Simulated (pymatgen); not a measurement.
# EuGa₂ in two crystal structures

EuGa₂ is shown here in two structures: hexagonal P6/mmm with a = 4.345 Å and c = 4.520 Å, and orthorhombic Imma with a = 4.646 Å, b = 7.625 Å and c = 7.638 Å. Both are simulations from the crystal structure: Co Kα radiation (1.7903 Å), from 0° to 65°, kinematic theory, the atoms at rest. Lines under 1 % of the strongest are left out.

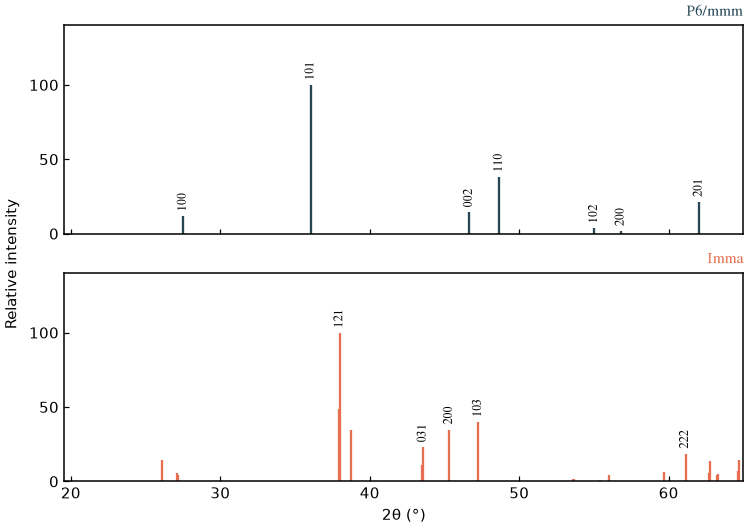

A line at 36.06° (100 %) points to P6/mmm: Imma has none within 0.6° of it. A line at 38.00° (100 %) points to Imma: P6/mmm has none within 0.6° of it. The P6/mmm form takes 24.6 Å³ an atom, the Imma form 22.5 Å³. The simulation doesn't tell which of the two is stable.

What the underlying runs cost (pymatgen, X-ray powder pattern, EuGa2): 2 runs, 2.8 s each, on 1 thread of Arm Neoverse N1, shared host.
